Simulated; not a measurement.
# MoS2 (R3m): one cell under locks on the spin (series 2), part 3 of 4

Aim: hold or release the moments of MoS2 (R3m) in several ways at one fixed cell, and compare the energies. Cell and atoms stay fixed.

DFT LDA+U (U_eff = 3 eV on Mo d), plane waves, PAW. Earlier steps stand in the parts before.

## 5. Ferrimagnetic site moments held

Input file input.yaml:

```yaml
crystal:
  lattice:
    - [1.58149989, -0.91307939, 12.24665642]
    - [-1.58149989, -0.91307939, 12.24665642]
    - [0.0, -3.65231756, 12.24665642]
  atoms:
    - { symbol: Mo, position: [0.0, 0.0, 0.0], spin: 2.0 }
    - { symbol: S, position: [0.7484, 0.7484, 0.6258] }
    - { symbol: S, position: [0.5849, 0.5849, 0.70755] }
    - { symbol: Mo, position: [0.0, 0.0, 0.5], spin: -1.0 }
    - { symbol: S, position: [0.7484, 0.7484, 0.1258] }
    - { symbol: S, position: [0.5849, 0.5849, 0.20755] }
basis:
  ecutwfc: 420
  ecutrho_ratio: 4
kpoints:
  mp_grid: { grid: [7, 7, 7] }
hamiltonian:
  xc: lda
  hubbard:
    sites: [{ site: 0, l: d, u_eff: 3.0 }, { site: 3, l: d, u_eff: 3.0 }]
scf:
  occupations: { method: gaussian, width: 0.05 }
  lower_state_search: "off"
  max_iter: 150
output:
  forces: true
  stress: true
  eigenvalues: true
  populations: true
  hubbard: { sites: [{ site: 0, l: d }, { site: 3, l: d }] }
magnetization:
  spin_polarized: true
  spin_locking: { lock_spins: true }
```

The lock stays on to the end, so the result is a constrained state.

Run with:

```console
$ dft run input.yaml --threads 4 --pin off --max-ram 6144MiB --backend cpu --events-out ev --progress --plain --runs-dir out
```

Output:

```text
Warning: output.stress: scf.convergence.dr2_threshold = 1e-7 eV (the SCF's general default) is looser than the 6e-10 eV advised for a printed stress (1e-10 eV for each atom of the cell: 6). What an SCF threshold leaves in a stress goes as its square root, and in the free energy as the threshold itself, and one threshold admits the most on a small cell: of the crystals measured, under no hybrid functional and no lock of the moments, on runs that ended without the residual-converged pass, on stresses that held no estimate of that error, the worst erred by over 100 MPa in a component at 1e-7 eV an atom and by under 5 at 1e-10. Set scf.convergence.dr2_threshold to 6e-10 eV or tighter. The threshold is an SCF's pass mark: one that does not reach it within its budget of iterations ends unconverged, or closes short of it on a stop that the run arms, and scf.convergence.dr2_threshold's page says what that costs each kind of run
Warning: output.stress: the lock of the moments that magnetization.spin_locking holds to the close lets an SCF meet its threshold on dr2 anywhere within the lock's freeze window, and the stress can move with the moments there: no threshold on dr2 bounds that. The window is the square root of the freeze energy over magnetization.spin_locking.lambda. Set magnetization.spin_locking.freeze_energy_tol to 1e-7 of magnetization.spin_locking.lambda or tighter (1e-7 eV at magnetization.spin_locking.lambda's default), and hold the SCF's own gates tight with it: the threshold on dr2 and, on a non-collinear run, whose gate on the magnetisation can be let go, scf.convergence.magnetization_residual_energy_tol, under 2e-7 eV over the cell's volume in cubic angstroms (a run under these bars is not thereby shown to hold its stress)
Warning: RAYON_NUM_THREADS=4 ignored (pool sized by the plan → 4); use --threads N
basis.fft_grid_basis auto: the FFT boxes are laid along the combinations [[1, 0, -1], [0, 1, -1], [1, 1, -1]] of the cell's own vectors, 3.163, 3.163 and 12.382 Å long. The dense box has 24×24×90 points. Along the cell's own vectors, as sized, it would have 90×90×90, 14.06 times as many. Of the 6 symmetry operations that the crystal satisfies within crystal.symmetry.tolerance (time reversal apart; of a slab, those that keep its plane) the dense box along the cell's own vectors carries 6, and the one as laid loses 4 of those. basis.fft_grid_basis: typed keeps the cell's own vectors: state it where this run's energies or levels are differenced outside the engine with another run's, or held beside a run that keeps those vectors.
Mo: projections on atomic orbitals take those of the free atom [Ar 3d10] 4s2 4p6 4d5 5s1, of charge +0.00 (hamiltonian.pseudopotentials.projection_atoms); the dataset's partial waves leave at most 6.0e-6 of an orbital's norm unspanned inside its sphere
S: projections on atomic orbitals take those of the free atom [Ne] 3s2 3p4, of charge +0.00 (hamiltonian.pseudopotentials.projection_atoms); the dataset's partial waves leave at most 1.6e-7 of an orbital's norm unspanned inside its sphere
Engine: dft, aarch64-unknown-linux-gnu
Pseudopotentials: kind: paw
Pseudopotential: Mo, paw, valence charge 14, recommended cutoff 420 eV (normal), Mo.paw
Pseudopotential: S, paw, valence charge 6, recommended cutoff 420 eV (normal), S.paw
Functional definition: SPW92
  exchange = slater_x
  correlation = pw_c
Crystal: 6 atoms, lattice volume = 106.108 Å³
Basis set: ecut = 420 eV, 2045 PW (Γ), FFT grids on a1−a3, a2−a3, a1+a2−a3
Bands: 34, of which v1, the nominal top of the filled ones, is band 26 counted from 1 (25 counted from 0)
Symmetry: 6 space group operations
Space group: R3m (ITA 160), of the structure as read, at distance tolerance 4.7e-5 Å
Magnetic group: BNS 160.65 (UNI 1295), of the structure as read, at distance tolerance 4.7e-5 Å
k-points: 44 of 343 (time reversal used)
Non-local potential: Mo, projectors of the file, l = 0: 3, l = 1: 2, l = 2: 2, l = 3: 1
Non-local potential: S, projectors of the file, l = 0: 2, l = 1: 2, l = 2: 2
PAW form: soft (Blöchl's): semilocal exchange-correlation on the pseudo side does not see the compensation charge
PAW frozen core: Mo, regenerated for the run's functional, and the local potential with it (the file was generated under x = pbe(κ = 0.804, μ = 0.2195149727645171), c = pbe(β = 0.06672455060314922))
PAW frozen core: S, regenerated for the run's functional, and the local potential with it (the file was generated under x = pbe(κ = 0.804, μ = 0.2195149727645171), c = pbe(β = 0.06672455060314922))
PAW one-centre angular grid: Mo, 590 points (default); XC on 64 Gauss nodes
PAW one-centre angular grid: S, 110 points (default); XC on 64 Gauss nodes
Initial density: superposition of atomic densities (chi_scale 0.1, normalization cell)
Starting moments: Σ|m| = 3 μB on 2 of 6 sites
Initial wavefunctions: pseudopotential atomic-orbital guess
Functional: x = slater, c = lda
SCF iter   1: F=-13154.560692 eV  HF=-13162.693913 eV  |F-HF|=8.13e0  |Δ(HF+E_count)|=         —  Δρ=5.51e-2 (↑5.51e-2 ↓5.00e-2)  dr2=1.02e1  dr2_m=1.03e0  M=0.298 μB ∫|m|=2.073 μB  β_m=0.30  ethr=3.10e-3  ⟨swp⟩=7.1  Hψ=13744  notcnv=0
preconditioner: auto → Resta (q_TF=auto, 2.423 Å⁻¹)  ε∞=6.6  [insulator: Δε(μ)=0.059 eV  Ē_g=9.176 eV  σ=0.050 eV  W_gap=0.54  n_scr=26 (ndim 8)  ℏωp=21.6 eV  f_vac=0.003  D(μ)=2.03/eV (n_scr^D=6)  ε∞_Penn≈6.6]
spin=Collinear: Resta preconditioning applied to the charge; magnetization (m = ρ↑ − ρ↓) channel mixes plain (no charge-response kernel on spin).
SCF iter   2: F=-13159.917172 eV  HF=-13161.021951 eV  |F-HF|=1.10e0  |Δ(HF+E_count)|=    1.67e0  Δρ=2.72e-2 (↑2.56e-2 ↓2.72e-2)  dr2=1.76e0  dr2_m=2.99e-1  M=0.531 μB ∫|m|=2.783 μB  β_m=0.40  ethr=3.10e-3  ⟨swp⟩=3.2  Hψ=6623  notcnv=0  defer=168
SCF iter   3: F=-13160.391692 eV  HF=-13160.979608 eV  |F-HF|=5.88e-1  |Δ(HF+E_count)|=   4.23e-2  Δρ=1.19e-2 (↑1.07e-2 ↓1.19e-2)  dr2=7.88e-1  dr2_m=5.19e-2  M=0.544 μB ∫|m|=3.346 μB  β_m=0.66  ethr=3.10e-3  ⟨swp⟩=2.1  Hψ=4669  notcnv=0  defer=168
SCF iter   4: F=-13159.806590 eV  HF=-13160.960231 eV  |F-HF|=1.15e0  |Δ(HF+E_count)|=   1.94e-2  Δρ=8.18e-3 (↑7.76e-3 ↓8.18e-3)  dr2=1.24e0  dr2_m=1.18e-2  M=0.531 μB ∫|m|=3.340 μB  β_m=0.60  ethr=1.51e-3  ⟨swp⟩=2.1  Hψ=4338  notcnv=0  defer=154
SCF iter   5: F=-13160.688530 eV  HF=-13160.812182 eV  |F-HF|=1.24e-1  |Δ(HF+E_count)|=   1.48e-1  Δρ=5.35e-3 (↑1.80e-3 ↓5.35e-3)  dr2=1.43e-1  dr2_m=8.18e-3  M=0.589 μB ∫|m|=3.281 μB  β_m=0.58  ethr=1.51e-3  ⟨swp⟩=1.9  Hψ=3433  notcnv=0  defer=154
SCF iter   6: F=-13160.812870 eV  HF=-13160.852659 eV  |F-HF|=3.98e-2  |Δ(HF+E_count)|=   4.05e-2  Δρ=2.54e-3 (↑1.00e-3 ↓2.54e-3)  dr2=4.64e-2  dr2_m=1.86e-3  M=0.606 μB ∫|m|=3.344 μB  β_m=0.79  ethr=2.75e-4  ⟨swp⟩=1.9  Hψ=3872  notcnv=0  defer=138
SCF iter   7: F=-13160.885262 eV  HF=-13160.887643 eV  |F-HF|=2.38e-3  |Δ(HF+E_count)|=   3.50e-2  Δρ=5.45e-4 (↑5.45e-4 ↓3.35e-4)  dr2=2.78e-3  dr2_m=7.19e-5  M=0.584 μB ∫|m|=3.392 μB  β_m=0.85  ethr=8.93e-5  ⟨swp⟩=1.2  Hψ=2864  notcnv=0  defer=138
SCF iter   8: F=-13160.880083 eV  HF=-13160.881125 eV  |F-HF|=1.04e-3  |Δ(HF+E_count)|=   6.52e-3  Δρ=4.40e-4 (↑2.17e-4 ↓4.40e-4)  dr2=1.21e-3  dr2_m=6.48e-5  M=0.564 μB ∫|m|=3.396 μB  β_m=0.92  ethr=5.34e-6  ⟨swp⟩=1.8  Hψ=3263  notcnv=0  defer=138
SCF iter   9: F=-13160.882820 eV  HF=-13160.882998 eV  |F-HF|=1.78e-4  |Δ(HF+E_count)|=   1.87e-3  Δρ=1.35e-4 (↑1.17e-4 ↓1.35e-4)  dr2=1.98e-4  dr2_m=6.33e-6  M=0.568 μB ∫|m|=3.389 μB  β_m=0.82  ethr=2.32e-6  ⟨swp⟩=1.1  Hψ=2859  notcnv=0  defer=138
SCF iter  10: F=-13160.882720 eV  HF=-13160.882748 eV  |F-HF|=2.83e-5  |Δ(HF+E_count)|=   2.50e-4  Δρ=6.35e-5 (↑3.94e-5 ↓6.35e-5)  dr2=3.28e-5  dr2_m=9.79e-7  M=0.564 μB ∫|m|=3.389 μB  β_m=0.82  ethr=3.81e-7  ⟨swp⟩=1.2  Hψ=2872  notcnv=0  defer=138
[... 5 lines left out ...]
Constraint outer step 1 at iter 15: max|Δm| = 8.05e-1 μB  λ_eff = 1.000 eV/μB²  [c0 t0: gradient δμ = -1.610e0 eV/μB]
[... 11 lines left out ...]
Constraint outer step 2 at iter 25: max|Δm| = 1.54e-1 μB  λ_eff = 1.000 eV/μB²  [c0 t1: secant δμ = +4.548e-1 eV/μB]
[... 6 lines left out ...]
SCF iter  31: F=-13159.027438 eV  HF=-13159.027740 eV  |F-HF|=3.02e-4  |Δ(HF+E_count)|=   1.28e-2  Δρ=2.13e-4 (↑2.13e-4 ↓6.85e-5)  dr2=3.31e-4  dr2_m=1.44e-5  M=1.507 μB ∫|m|=5.245 μB  β_m=0.78  ethr=2.67e-6  ⟨swp⟩=1.8  Hψ=3459  notcnv=0  defer=230
SCF iter  32: F=-13159.031406 eV  HF=-13159.031423 eV  |F-HF|=1.71e-5  |Δ(HF+E_count)|=   3.68e-3  Δρ=5.03e-5 (↑5.03e-5 ↓1.49e-5)  dr2=1.92e-5  dr2_m=6.73e-7  M=1.507 μB ∫|m|=5.247 μB  ethr=6.36e-7  ⟨swp⟩=1.0  Hψ=2757  notcnv=0  defer=230
Constraint outer step 3 at iter 32: max|Δm| = 1.79e-2 μB  λ_eff = 1.000 eV/μB²  [c0 t1: secant δμ = -4.726e-2 eV/μB]
Mixer restart at iter 32: flushing history
SCF iter  33: F=-13159.031677 eV  HF=-13159.031907 eV  |F-HF|=2.30e-4  |Δ(HF+E_count)|=         —  Δρ=5.22e-4 (↑4.64e-4 ↓5.22e-4)  dr2=4.43e-4  dr2_m=2.28e-4  M=1.510 μB ∫|m|=5.228 μB  β_m=0.78  ethr=3.70e-8  ⟨swp⟩=3.0  Hψ=6246  notcnv=0  defer=230
SCF iter  34: F=-13159.042370 eV  HF=-13159.043077 eV  |F-HF|=7.07e-4  |Δ(HF+E_count)|=   1.12e-2  Δρ=2.60e-4 (↑2.60e-4 ↓6.91e-5)  dr2=7.54e-4  dr2_m=2.09e-5  M=1.508 μB ∫|m|=5.238 μB  β_m=0.67  ethr=8.52e-7  ⟨swp⟩=2.0  Hψ=3695  notcnv=0  defer=230
SCF iter  35: F=-13159.038463 eV  HF=-13159.038710 eV  |F-HF|=2.47e-4  |Δ(HF+E_count)|=   4.37e-3  Δρ=1.32e-4 (↑1.32e-4 ↓1.03e-4)  dr2=2.61e-4  dr2_m=3.31e-6  M=1.509 μB ∫|m|=5.234 μB  β_m=0.52  ethr=8.52e-7  ⟨swp⟩=1.6  Hψ=2974  notcnv=0  defer=230
SCF iter  36: F=-13159.038234 eV  HF=-13159.038290 eV  |F-HF|=5.61e-5  |Δ(HF+E_count)|=   4.20e-4  Δρ=7.30e-5 (↑7.30e-5 ↓3.44e-5)  dr2=5.92e-5  dr2_m=1.24e-6  M=1.509 μB ∫|m|=5.234 μB  β_m=0.64  ethr=5.03e-7  ⟨swp⟩=1.0  Hψ=2757  notcnv=0  defer=230
SCF iter  37: F=-13159.038646 eV  HF=-13159.038653 eV  |F-HF|=7.18e-6  |Δ(HF+E_count)|=   3.63e-4  Δρ=2.14e-5 (↑2.14e-5 ↓1.47e-5)  dr2=7.58e-6  dr2_m=9.82e-8  M=1.509 μB ∫|m|=5.234 μB  β_m=0.64  ethr=1.14e-7  ⟨swp⟩=1.0  Hψ=2760  notcnv=0  defer=230
SCF iter  38: F=-13159.038664 eV  HF=-13159.038664 eV  |F-HF|=2.07e-7  |Δ(HF+E_count)|=   1.13e-5  Δρ=4.21e-6 (↑4.21e-6 ↓2.75e-6)  dr2=2.30e-7  dr2_m=6.66e-9  M=1.509 μB ∫|m|=5.234 μB  β_m=0.73  ethr=1.46e-8  ⟨swp⟩=1.0  Hψ=2757  notcnv=0  defer=230
SCF iter  39: F=-13159.038665 eV  HF=-13159.038665 eV  |F-HF|=6.82e-9  |Δ(HF+E_count)|=   1.26e-6  Δρ=8.96e-7 (↑8.96e-7 ↓6.54e-7)  dr2=8.26e-9  dr2_m=2.07e-10  M=1.509 μB ∫|m|=5.234 μB  ethr=1.92e-10  ⟨swp⟩=9.1  Hψ=11834  notcnv=0
SCF 1 converged in 39 iterations: F = -13159.038665 eV  dr2 = 8.26e-9
this state was not tested for a lower state beside it, because a magnetisation constraint still acts at the end of the SCF (magnetization_constraint; see scf.lower_state_search)
SCF converged after 39 iterations
Magnetization: 1.5091 μB (26.7545 up, 25.2455 down)
Absolute magnetization: 5.2324 μB (∫|ρ↑−ρ↓|, with the PAW one-centre terms)
Spin contamination: 1.1397 ħ² per cell (⟨S²⟩ above its minimum at these occupations)
Per-site moments (μB) at R_I (Å): [(1.9942219523804103, 0.9752095162014326), (-0.258023786572711, 0.9752095162014326), (-0.2590111648728832, 0.9753699509158839), (-1.0057562608087638, 0.9752095162014326), (0.24799242095887114, 0.9752095162014326), (0.24688962590934593, 0.9753699509158839)]
--- Magnetisation constraints (ε_frz = 1.0e-4 eV) ---
  site  kind      target   achieved (μB)  |Δ|max (μB)  g (eV/μB)  λ_eff  esc  ok   flags
  0     per_site  +2.0000  +1.9942        5.78e-3      -1.88e0    1.000  0    yes
  3     per_site  -1.0000  -1.0058        5.76e-3      +1.35e0    1.000  0    yes
Free energy (F): -13159.038665 eV
Harris-Foulkes:  -13159.038665 eV  (|F-HF|=6.82e-9)
Internal energy: -13159.036376 eV  (E = F + TS)
E sigma→0 (E₀):  -13159.037521 eV
Entropy (-TS):   -0.002290 eV (-0.382 meV/atom)
Fermi energy:    11.025657 eV
--- Per-component energies (eV) ---
  E_band       = -313.213096
  E_kinetic    = 1331.712064
  E_local      = -4095.398615  (includes V_loc(G=0)·N_el)
  E_nonlocal   = 420.765261
  E_hartree    = 1587.382643
  E_xc         = -755.511424
  E_vxc        = -815.665163  (∫ρ·V_xc dr)
  E_hubbard    = 5.932502  (on-site DFT+U / exact-exchange correction)
  E_vhub       = -3.508245  (the Hubbard potential's part of the band-sum identity)
  E_paw        = -8457.362306  (= ΣΔE_a)
  E_vpaw       = -320.778334  (= ΣTr[D̂ρ^β])
  E_aug_tail   = 0.000042  (compensation charges beyond the density's cutoff)
  E_constr_dc  = -5.104622  (∫m·b dr)
  E_ewald      = -3198.114990
  E_core_change = 1.558423  (= ΣΔE_core)
  E_smearing   = -0.002290  (= −TS)
  E_closure    = 0.000024  (closes the sum)
  E_penalty    = 0.002999  (constraint; not in F)
  Σ components = -13159.038665   (vs F -13159.038665, Δ=0.00e0)
--- Forces (eV/Å), atoms counted from 1 ---
  atom   1  Mo     0.00000000     0.00000000     0.03053185
  atom   2  S      0.00000000     0.00000000     1.98961844
  atom   3  S      0.00000000     0.00000000    -2.01550125
  atom   4  Mo     0.00000000     0.00000000    -0.00794097
  atom   5  S      0.00000000     0.00000000     0.80656299
  atom   6  S      0.00000000     0.00000000    -0.80327137
  max |Σ_I F_I| component: 3.27e-7 eV/Å
--- Stress (GPa, compression-positive) ---
       15.628107       0.000000       0.000000
        0.000000      15.628107       0.000000
        0.000000       0.000000      11.014322
  P = ⅓ Tr σ = 14.0902 GPa (140.902 kbar)
--- Band table (eV; the first three rows and the last of 88) ---
  k-point 0 ↑: bands = ["-52.3729", "-48.3688", "-26.6567", "-26.4641", "-26.4641", "-22.6427", "-22.4664", "-22.4664", "-4.3433", "-4.1139", "-2.8404", "-2.4372", "2.8761", "4.6619", "5.2176", "5.2176", "7.1451", "7.1451", "7.4550", "8.0204", "8.0204", "8.6449", "9.1794", "9.1794", "9.7110", "11.7371", "12.3847", "12.3847", "12.7178", "12.7178", "13.8658", "13.8658", "14.0470", "14.0470"]
  k-point 1 ↑: bands = ["-52.3636", "-48.3602", "-26.6429", "-26.5409", "-26.4817", "-22.6223", "-22.5588", "-22.4867", "-4.0310", "-3.8053", "-2.7142", "-2.3589", "3.2124", "4.8487", "4.9811", "5.6250", "6.3036", "6.7861", "7.2622", "7.5586", "8.2615", "8.4578", "8.7098", "8.7966", "9.8413", "11.2020", "11.9547", "11.9899", "12.2553", "12.8000", "13.7069", "13.8365", "13.9110", "14.4604"]
  k-point 2 ↑: bands = ["-52.3460", "-48.3403", "-26.7079", "-26.6111", "-26.5204", "-22.7618", "-22.5769", "-22.5321", "-3.2593", "-3.0463", "-2.4142", "-2.1523", "3.4143", "4.8955", "5.2545", "5.4776", "6.1429", "6.3089", "6.4527", "6.7215", "7.6252", "7.9298", "8.4891", "8.7544", "9.1298", "10.3389", "11.0524", "11.3086", "12.4423", "13.4541", "13.7737", "13.8576", "14.5804", "15.3793"]
  k-point 43 ↓: bands = ["-51.8165", "-47.1000", "-26.0398", "-25.8350", "-25.8350", "-21.5787", "-21.1959", "-21.1959", "-4.2415", "-4.0831", "-2.6941", "-2.4727", "3.6097", "4.8039", "6.3132", "6.3132", "7.7116", "7.7116", "7.9589", "8.5898", "8.5898", "8.7371", "9.3841", "9.3841", "9.8759", "12.6591", "12.6591", "12.8803", "13.0735", "13.0735", "14.3509", "14.3509", "14.8289", "14.8289"]
Occupation matrices written to <dir>
--- Löwdin populations: 6 sites ---
  site symbol       q [e]    m [muB]
     0     Mo     13.5469     2.7398
     1      S      6.1279    -0.3765
     2      S      6.1320    -0.3768
     3     Mo     13.7257    -1.2743
     4      S      6.0295     0.3724
     5      S      6.0329     0.3700
  spilling = 0.007790 (of n_electrons = 52.000000)
--- Occupation matrices: 2 shells (run DFT+U table (all-electron-ortho-atomic); ε = 2.36e-3) ---
  Mo0 d_4D: site group C3v (3m)
  Mo0 d_4D up     Tr n = 3.8559  λ = 0.614 0.614 0.843 0.843 0.943  [2× xz 0.50 E(1.00) | 2× x2-y2 0.50 E(1.00) | z2 1.00 A1(1.00)]
  Mo0 d_4D dn     Tr n = 1.1739  λ = 0.131 0.198 0.198 0.323 0.323  [z2 1.00 A1(1.00) | 2× x2-y2 0.50 E(1.00) | 2× xz 0.50 E(1.00)]
  Mo3 d_4D: site group C3v (3m)
  Mo3 d_4D up     Tr n = 1.9792  λ = 0.365 0.365 0.413 0.418 0.418  [2× xz 0.50 E(1.00) | z2 1.00 A1(1.00) | 2× x2-y2 0.50 E(1.00)]
  Mo3 d_4D dn     Tr n = 3.2399  λ = 0.571 0.571 0.641 0.641 0.816  [2× xz 0.50 E(1.00) | 2× x2-y2 0.50 E(1.00) | z2 1.00 A1(1.00)]
  Tr n, λ and their labels are of the run-group-symmetrised matrices; stabiliser: 6 of 12 elements of G0×{1,Θ} (closed), max defect 1.4e-15 at τ = 5.0e-4
```

It took 23 s on 4 threads of Arm Neoverse V2, shared host; peak memory 0.59 GiB.

It ends with no gap, pressure 14.1 GPa, moments in spheres Mo 1.99, -1.01; S -0.26, 0.25 μB, largest force component 2.02 eV/Å, 6 symmetry operations imposed.

The shells' filling, with natural orbitals sorted by occupation:

| shell | channel | electrons | over 0.8 | 0.2 to 0.8 | under 0.2 |
| --- | --- | --- | --- | --- | --- |
| Mo 4d (atom 1) | up | 3.86 | 3 | 2 | 0 |
| Mo 4d (atom 1) | down | 1.17 | 0 | 2 | 3 |
| Mo 4d (atom 4) | up | 1.98 | 0 | 5 | 0 |
| Mo 4d (atom 4) | down | 3.24 | 1 | 4 | 0 |

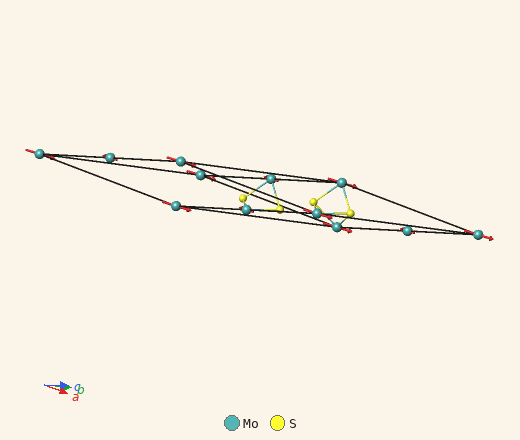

Spin moments on the atoms; the longest arrow is 1.99 μB, and the direction is arbitrary without spin–orbit coupling.

## 6. Total moment locked at zero, no site moments, 0.00 μB per cell

input.yaml, as its differences from that of step 5:

```diff
@@ -6,6 +6,6 @@
   atoms:
-    - { symbol: Mo, position: [0.0, 0.0, 0.0], spin: 2.0 }
+    - { symbol: Mo, position: [0.0, 0.0, 0.0] }
     - { symbol: S, position: [0.7484, 0.7484, 0.6258] }
     - { symbol: S, position: [0.5849, 0.5849, 0.70755] }
-    - { symbol: Mo, position: [0.0, 0.0, 0.5], spin: -1.0 }
+    - { symbol: Mo, position: [0.0, 0.0, 0.5] }
     - { symbol: S, position: [0.7484, 0.7484, 0.1258] }
@@ -33,2 +33,3 @@
   spin_polarized: true
-  spin_locking: { lock_spins: true }
+  initial_magnetization: 0.0
+  spin_locking: { lock_magnetization: hard }
```

The lock stays on to the end, so the result is a constrained state.

Run with:

```console
$ dft run input.yaml --threads 4 --pin off --max-ram 6144MiB --backend cpu --events-out ev --progress --plain --runs-dir out
```

Output, cut to the lines that bear on the results:

```text
Warning: output.stress: scf.convergence.dr2_threshold = 1e-7 eV (the SCF's general default) is looser than the 6e-10 eV advised for a printed stress (1e-10 eV for each atom of the cell: 6). What an SCF threshold leaves in a stress goes as its square root, and in the free energy as the [...]
Warning: RAYON_NUM_THREADS=4 ignored (pool sized by the plan → 4); use --threads N
[...]
  Mo0 d_4D: site group C3v (3m)
  Mo0 d_4D up     Tr n = 2.6220  λ = 0.475 0.475 0.534 0.534 0.603  [2× xz 0.50 E(1.00) | 2× x2-y2 0.50 E(1.00) | z2 1.00 A1(1.00)]
  Mo0 d_4D dn     Tr n = 2.6220  λ = 0.475 0.475 0.534 0.534 0.603  [2× xz 0.50 E(1.00) | 2× x2-y2 0.50 E(1.00) | z2 1.00 A1(1.00)]
  Mo3 d_4D: site group C3v (3m)
  Mo3 d_4D up     Tr n = 2.6220  λ = 0.475 0.475 0.534 0.534 0.603  [2× xz 0.50 E(1.00) | 2× x2-y2 0.50 E(1.00) | z2 1.00 A1(1.00)]
  Mo3 d_4D dn     Tr n = 2.6220  λ = 0.475 0.475 0.534 0.534 0.603  [2× xz 0.50 E(1.00) | 2× x2-y2 0.50 E(1.00) | z2 1.00 A1(1.00)]
  Tr n, λ and their labels are of the run-group-symmetrised matrices; stabiliser: 24 of 24 elements of G0×{1,Θ} (closed), max defect 1.4e-15 at τ = 5.3e-4
```

Run time: 4.3 s. Hardware: 4 threads of Arm Neoverse V2, shared host; peak memory 0.55 GiB.

It ends with a gap on the mesh of 0.84 eV, pressure 1.3 GPa, no moment over 0.05 μB in any sphere, largest force component 0.81 eV/Å, 12 symmetry operations imposed.

How the shells are filled (orbitals counted by the eigenvalues of the occupation matrices):

| shell | channel | electrons | over 0.8 | 0.2 to 0.8 | under 0.2 |
| --- | --- | --- | --- | --- | --- |
| Mo 4d (atom 1) | up | 2.62 | 0 | 5 | 0 |
| Mo 4d (atom 1) | down | 2.62 | 0 | 5 | 0 |

(Part 3 of 4 ends here.)
